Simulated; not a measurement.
# From HSE06 to G0W0: Te2Mo (layers cut from the bulk crystal), part 2 of 2

How far does one-shot GW move the HSE06 gap of Te2Mo (layers cut from the bulk crystal)?

HSE06, then G0W0 on it, plane waves, PAW. Known limits of the many-body steps: finite bands, screening cutoff and k mesh; no spin-orbit coupling in G0W0.

So far. Step 2 (HSE06 levels on the mesh and at listed points): Over mesh and listed points the gap is 1.729 eV, from k = (0.333, 0.333, 0.000) to k = (0.167, 0.167, 0.000). The least direct gap found is 1.800 eV, at k = (0.333, 0.333, 0.000).

In doubt: masses and optical values from hybrid runs of this build are listed as unsure, which bears on the screening that GW takes from such a start.

## (3) One-shot GW

G0W0 replaces the xc potential by a self-energy built once from the orbitals of the start. Levels are corrected in the window of bands that the input names, at points of the mesh.

This step: G0W0 on HSE06, plane waves, PAW.

Input file input.yaml:

```yaml
crystal:
  lattice:
    - [3.4442427173, 0.0, 0.0]
    - [-1.7221213586, 2.98280169, 0.0]
    - [0.0, 0.0, 30.5]
  atoms:
    - { symbol: Te, position: [0.3333333333, 0.6666666667, 0.4404695171] }
    - { symbol: Mo, position: [0.6666666667, 0.3333333333, 0.5] }
    - { symbol: Te, position: [0.3333333333, 0.6666666667, 0.5595304829] }
  periodic: [true, true, false]
kpoints:
  mp_grid: { grid: [9, 9, 1] }
hamiltonian:
  xc: hse06
scf:
  occupations: { method: fixed }
gw:
  n_empty_bands: 330
  ecut_chi: 60
  qp_bands: [v2, c2]
  qp_kpoints: band_edges
  screening: { model: contour_deformation }
```

Started as:

```
$ dft run input.yaml --threads 32 --pin off --max-ram 129024MiB --backend cuda --events-out ev --progress --plain --runs-dir out --devices 1 --max-vram 157GiB  # rebuilt from the run's record
```

Numbers of over 12 decimals in the logs are rounded to 6 here.

The program printed:

```text
GPUs: using 1 of 1 available (devices: 1).
[...]
Crystal: 3 atoms, lattice volume = 313.342 Å³
Basis set: ecut = 420 eV, 6089 PW (Γ)
Bands: 28, of which v1, the nominal top of the filled ones, is band 23 counted from 1 (22 counted from 0)
Symmetry: 12 space group operations
[...]
k-points: 12 of 81 (time reversal used)
[...]
SCF iter   1: F=—  HF=-18916.633495 eV  |F-HF|=—  |Δ(HF+E_count)|=         —  Δρ=2.55e-3  dr2=9.10e-3  ethr=1.77e-3  ⟨swp⟩=11.9  Hψ=1520  notcnv=0
[...]
SCF iter   2: F=—  HF=-18916.640805 eV  |F-HF|=—  |Δ(HF+E_count)|=   7.31e-3  Δρ=1.24e-3  dr2=3.79e-3  ethr=1.98e-5  ⟨swp⟩=6.1  Hψ=1154  notcnv=0  defer=8
[...]
SCF iter   5: F=-18916.642970 eV  HF=-18916.642958 eV  |F-HF|=1.24e-5  |Δ(HF+E_count)|=   2.80e-4  Δρ=7.44e-5  dr2=6.67e-6  ethr=5.83e-7  ⟨swp⟩=5.2  Hψ=874  notcnv=0  defer=7
SCF 1 stopped early in 5 iterations: F = -18916.642970 eV  dr2 = 6.67e-6
[...]
Frozen-core exchange: fock
SCF iter   1: F=—  HF=-18927.562204 eV  |F-HF|=—  |Δ(HF+E_count)|=         —  Δρ=4.96e-3  dr2=1.75e-1  ethr=1.45e-7  ⟨swp⟩=12.7  Hψ=2050  notcnv=0
[...]
SCF iter   2: F=—  HF=-18927.660420 eV  |F-HF|=—  |Δ(HF+E_count)|=   9.82e-2  Δρ=8.84e-3  dr2=9.95e-1  ethr=1.45e-7  ⟨swp⟩=8.3  Hψ=1974  notcnv=0  recentre
[...]
hybrid outer 1: dexx = +8.281e-3 eV, tail = 1.09e-4 eV
[...]
SCF 3 converged in 3 iterations: F = -18927.541522 eV  dr2 = 8.76e-8
[...]
--- G₀W₀: contour deformation, 6 samples at zero and on the imaginary axis and 2 off it, 81 q-points, 330 empty bands' worth ---
  eigenvalues of the whole cell's RPA ε∞ on this k-mesh (on a slab, of 1 + 4πα/V) = 1.1953, 4.1660, 4.1660; static W/v taken at q = 0 is 0.450118
  gw.qp_kpoints: band_edges: 11 of 12 stored k-points solved, in 1 pass; an edge of the gap read off the rows below is read off those points alone
    valence top: of the k-points left out ik 0 came nearest to being solved in a further pass, in band 23 (counted from 1, as in the quasiparticle table): it holds the edge there only if its correction is more favourable than any solved in that band by at least 0.744 eV; those differ by 0.219 eV
    conduction bottom: of the k-points left out ik 0 came nearest to being solved in a further pass, in band 24 (counted from 1, as in the quasiparticle table): it holds the edge there only if its correction is more favourable than any solved in that band by at least 2.189 eV; those differ by 0.209 eV
    ik  band        ε_KS         Σx   Σc(E_QP)       V_xc       Z   E_QP_lin       E_QP  E_QP is
     1    22     -6.0104   -17.9320     1.1182   -17.0218  0.7544    -5.8033    -5.8024  root
     1    23     -5.9313   -17.9057     0.8977   -17.2400  0.7346    -5.7005    -5.6993  root
     1    24     -1.8209   -11.9546    -3.5308   -15.8845  0.7330    -1.4162    -1.4218  root
     1    25     -1.8128   -12.6350    -3.4691   -16.6005  0.7525    -1.3089    -1.3165  root
     2    22     -6.3465   -18.9453     1.3670   -17.9238  0.7274    -6.0042    -6.0010  root
     2    23     -6.1092   -18.2427     0.9857   -17.5359  0.7311    -5.8321    -5.8303  root
     2    24     -3.0068   -12.3798    -3.3517   -16.1856  0.7473    -2.5471    -2.5526  root
     2    25     -2.2599   -13.0412    -3.5046   -17.0762  0.7541    -1.7220    -1.7296  root
     3    22     -6.3934   -17.7398     1.1184   -16.8812  0.7273    -6.1354    -6.1335  root
     3    23     -5.7483   -18.0894     1.0777   -17.2556  0.7468    -5.5056    -5.5044  root
     3    24     -3.1498   -13.1751    -3.5304   -17.1960  0.7381    -2.6527    -2.6593  root
     3    25     -2.6996   -14.2638    -3.4286   -18.2273  0.7345    -2.1561    -2.1647  root
     4    22     -6.1978   -16.8302     1.0766   -15.9085  0.7414    -6.0434    -6.0428  root
     4    23     -5.3610   -17.0088     0.9795   -16.1719  0.7627    -5.2187    -5.2183  root
     4    24     -2.9708   -15.6526    -3.6132   -19.8739  0.7244    -2.3521    -2.3628  root
     4    25     -2.7804   -13.8680    -3.8731   -18.2330  0.7248    -2.2808    -2.2886  root
     5    22     -5.9848   -18.3790     0.9481   -17.7128  0.7317    -5.7047    -5.7029  root
     5    23     -5.9575   -16.8410     1.2375   -15.6966  0.7628    -5.8646    -5.8644  root
     5    24     -2.7363   -12.2516    -3.3385   -16.0356  0.7477    -2.2850    -2.2908  root
     5    25     -2.3787   -13.1671    -3.4566   -17.1686  0.7555    -1.8261    -1.8338  root
     6    22     -6.3479   -16.6948     1.4472   -15.3158  0.7586    -6.2798    -6.2797  root
     6    23     -5.8089   -18.7599     1.0181   -18.0535  0.7340    -5.4992    -5.4971  root
     6    24     -3.3635   -12.6874    -3.2127   -16.3831  0.7485    -2.8748    -2.8805  root
     6    25     -2.5893   -13.8648    -3.6415   -18.0045  0.7313    -2.0831    -2.0912  root
     7    22     -6.9364   -17.2950     1.6885   -15.7270  0.7435    -6.8164    -6.8159  root
     7    23     -5.5113   -17.7801     0.8561   -17.1485  0.7445    -5.2878    -5.2868  root
     7    24     -3.1959   -13.5817    -3.3971   -17.4926  0.7389    -2.6752    -2.6822  root
     7    25     -2.6776   -15.1839    -3.9352   -19.6706  0.7181    -2.1159    -2.1262  root
     8    22     -6.8693   -16.4381     1.4480   -15.0969  0.7399    -6.7629    -6.7625  root
     8    23     -5.3598   -17.1993     0.7439   -16.6312  0.7488    -5.1846    -5.1840  root
     8    24     -2.9880   -15.3314    -3.6713   -19.5839  0.7238    -2.3969    -2.4068  root
     8    25     -2.5221   -14.6841    -3.9962   -19.1899  0.7166    -2.0030    -2.0125  root
     9    22     -6.6679   -16.9944     1.6135   -15.4673  0.7518    -6.5816    -6.5814  root
     9    23     -5.5827   -18.3502     0.8081   -17.8256  0.7346    -5.3008    -5.2991  root
     9    24     -3.3660   -12.9829    -3.2229   -16.6941  0.7456    -2.8719    -2.8777  root
     9    25     -2.6035   -15.3657    -4.0295   -19.9462  0.7151    -2.0419    -2.0525  root
    10    22     -7.1576   -17.7663     1.8138   -16.1087  0.7357    -7.0021    -7.0014  root
    10    23     -5.3481   -17.8561     0.5592   -17.5424  0.7367    -5.1037    -5.1026  root
    10    24     -3.1295   -14.7680    -3.5666   -18.8865  0.7290    -2.5692    -2.5777  root
    10    25     -2.5404   -12.6404    -3.5112   -16.6582  0.7499    -2.0270    -2.0339  root
    11    22     -7.3230   -18.3362     1.9033   -16.6394  0.7282    -7.1178    -7.1164  root
    11    23     -5.1379   -18.0162     0.3844   -17.8903  0.7357    -4.8806    -4.8794  root
    11    24     -3.3403   -15.1206    -3.5112   -19.2071  0.7302    -2.7566    -2.7650  root
    11    25     -2.8477   -12.5935    -3.4352   -16.5431  0.7522    -2.3267    -2.3333  root
```

Wall time 29 s (1 × NVIDIA GB200 with 32 threads of Arm Neoverse V2, shared host); peak memory 2.6 GiB; 96 s of CPU time.

This step gave:

* bands summed: 353
* plane waves in the screening matrix: 327
* q-points in the mesh: 81
* G0W0 gap over the corrected points: 1.999 eV
* k of the valence top: 0.3333, 0.3333, 0
* k of the conduction bottom: 0.1111, 0.2222, 0
* starting gap on the mesh: 1.772 eV
* Z at the valence top: 0.7357
* Z at the conduction bottom: 0.7485
* least direct G0W0 gap over the corrected points: 2.114 eV

Over 11 of 12 irreducible mesh points the G0W0 gap is 1.999 eV, from k = (0.333, 0.333, 0.000) to k = (0.111, 0.222, 0.000). The HSE06 gap of this run on the mesh is 1.772 eV. Other states bound it: the two that bound the G0W0 gap lie 1.774 eV apart in HSE06, so state for state the correction is 1.999 − 1.774 = +0.225 eV, while gap against gap it is 1.999 − 1.772 = +0.227 eV. The start of this run differs from the step before in mesh (6×6×1 and 9×9×1).

Labels follow the order of the start: v1 is the top filled band, c1 the lowest empty one; levels that stay degenerate share a row, the window can cut a multiplet, doubted levels are not marked in this list, bands outside the window were not corrected, and the list may be a part of the corrected levels. Levels before and after the correction, in eV, zero at the valence-band top of each column:

|  | conduction bottom | valence top |
| --- | --- | --- |
| HSE06 | 1.77 | 0.00 |
| G0W0 | 2.00 | 0.00 |

|  | level | occupation | energy (eV) |
| --- | --- | --- | --- |
| HSE06 | (0.111 0.222 0) v2 | 2 | -1.210 |
| HSE06 | (0.111 0.222 0) v1 | 2 | -0.671 |
| HSE06 | (0.111 0.222 0) c1 | 0 | 1.774 |
| HSE06 | (0.111 0.222 0) c2 | 0 | 2.549 |
| HSE06 | (0.333 0.333 0) v2 | 2 | -2.185 |
| HSE06 | (0.333 0.333 0) v1 | 2 | 0.000 |
| HSE06 | (0.333 0.333 0) c1 | 0 | 1.798 |
| HSE06 | (0.333 0.333 0) c2 | 0 | 2.290 |
| G0W0 | (0.111 0.222 0) v2 | 2 | -1.400 |
| G0W0 | (0.111 0.222 0) v1 | 2 | -0.618 |
| G0W0 | (0.111 0.222 0) c1 | 0 | 1.999 |
| G0W0 | (0.111 0.222 0) c2 | 0 | 2.788 |
| G0W0 | (0.333 0.333 0) v2 | 2 | -2.237 |
| G0W0 | (0.333 0.333 0) v1 | 2 | 0.000 |
| G0W0 | (0.333 0.333 0) c1 | 0 | 2.114 |
| G0W0 | (0.333 0.333 0) c2 | 0 | 2.546 |

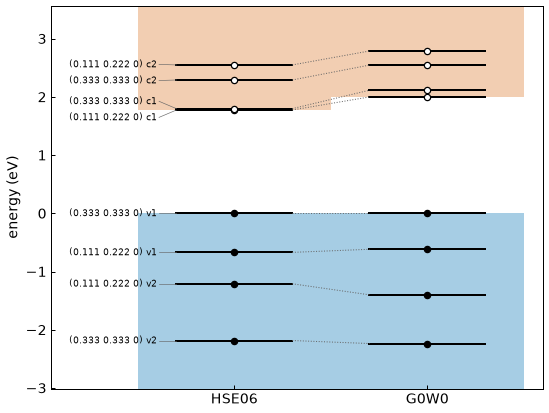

Levels before and after the correction. Shaded: valence and conduction bands. Filled marks are occupied levels, open marks empty ones.

The parts of the quasiparticle energy for the two states that bound the G0W0 gap, in eV on the run's own scale (QP = start + Σx + Σc − Vxc, with Σc at the quasiparticle energy):

| edge | k | band | start | Σx | Σc | Vxc | Z | QP |
| --- | --- | --- | --- | --- | --- | --- | --- | --- |
| valence top | (0.333, 0.333, 0.000) | 23 | −5.138 | −18.016 | 0.384 | −17.890 | 0.736 | −4.879 |
| conduction bottom | (0.111, 0.222, 0.000) | 24 | −3.364 | −12.687 | −3.213 | −16.383 | 0.749 | −2.881 |

For a hybrid start, Vxc holds its share of exact exchange.

## (4) Side by side

Each gap is the least one over the points named; times are wall times on shared hosts, not benchmarks. A G0W0 time includes the run's own self-consistent start. Runs with listed points see these and the mesh alone, so an edge that moves elsewhere is missed.

| level | mesh | files, cutoff | bands summed, screening | points | gap (eV) | valence top | conduction bottom | least direct gap (eV) | time |
| --- | --- | --- | --- | --- | --- | --- | --- | --- | --- |
| HSE06 | 6×6×1 | soft_2 PAW, 420 eV | - | mesh and listed points | 1.729 | (0.333, 0.333, 0.000) | (0.167, 0.167, 0.000) | 1.800 | 4.5 s |
| G0W0@HSE06 | 9×9×1 | soft_2 PAW, 420 eV | 353, 60 eV | 11 of 12 irreducible mesh points | 1.999 | (0.333, 0.333, 0.000) | (0.111, 0.222, 0.000) | 2.114 | 29 s |

## (5) Outcome

| Quantity | Value |
| --- | --- |
| HSE06 gap over mesh and listed points | 1.729 eV, from k = (0.333, 0.333, 0.000) to k = (0.167, 0.167, 0.000) |
| G0W0@HSE06 gap over 11 of 12 irreducible mesh points | 1.999 eV, from k = (0.333, 0.333, 0.000) to k = (0.111, 0.222, 0.000) |
| GW settings | 9×9×1 mesh, 330 empty bands, screening to 60 eV |
| known limits | finite bands, screening cutoff and k mesh; no spin-orbit coupling in G0W0 |

In words: Over 11 of 12 irreducible mesh points the G0W0 gap is 1.999 eV, from k = (0.333, 0.333, 0.000) to k = (0.111, 0.222, 0.000). The HSE06 gap of this run on the mesh is 1.772 eV. Other states bound it: the two that bound the G0W0 gap lie 1.774 eV apart in HSE06, so state for state the correction is 1.999 − 1.774 = +0.225 eV, while gap against gap it is 1.999 − 1.772 = +0.227 eV. The valence state moves by −4.879 − (−5.138) = +0.259 eV and the conduction state by −2.881 − (−3.364) = +0.483 eV, on the run's own scale; how far single levels stand from their limit in bands is not shown. Over mesh and listed points, HSE06 puts the conduction bottom at k = (0.167, 0.167, 0.000), where no G0W0 correction was computed. The G0W0 gap over the whole zone is therefore not known from this run; at its settings it can only be equal to or under the 1.999 eV found, and no correction is carried over from another point. For the start itself the gap is 1.729 eV over mesh and listed points and 1.772 eV on the mesh of the G0W0 run, in runs that differ in mesh (6×6×1 and 9×9×1). No second run with other bands and screening cutoff is shown, so the distance to the basis limit is not known. On another start, G0W0@PBEsol runs of this series (9×9×1 mesh, soft_2 PAW; not shown as steps) give 1.741 eV with 313 bands and 55 eV and 1.756 eV with 734 bands and 100 eV. G0W0 on other starts in this series, not shown as steps and not all at these settings: 1.741 eV on PBEsol (9×9×1, soft_2 PAW, 313 bands, 55 eV). Two runs of this series at another level, not shown as steps, test spin-orbit coupling. PBEsol+SOC against PBEsol: 1.119 − 1.271 = −0.152 eV, with the same mesh, set of files (read in its fully relativistic form for the spin-orbit run) and cutoff, and both edges at the same k points. The spin-orbit run sees mesh and listed points alone, so its gap is an upper bound: the coupling can move an edge off these points, the more so as this crystal has no centre of inversion, and the change over the zone, its sign included where it is small, is not known. What spin-orbit coupling does to the G0W0 levels was not computed, so no sum with the G0W0 gap is formed. The G0W0 runs are scalar-relativistic. No pair of G0W0 runs that differ in the mesh alone is shown (9×9×1 is a supercell whose nearest images lie 31 Å apart), so the error from the mesh is not known here. G0W0 is shown with one set of atomic data (soft_2 PAW), so the error from the files is not known here.

[Paths, hosts, dates, memory and timing lines, banners, echoed tables and standing remarks are left out of the program output.]

[Logs are printed without paths, hosts, clocks, repeated set-up lines and the standing remarks that a program may print on its own settings, such as how far it seeks lower states.]

[Runs of the session that timed out or met a known fault of the program may be left out.]

[Cells called generated may have been cut or substituted from an entry of the Crystallography Open Database or the Materials Project.]

[Hosts, paths, dates, database ids (printed as entryN), source tags and the programs' standing remarks are cut or masked in the printed files.]
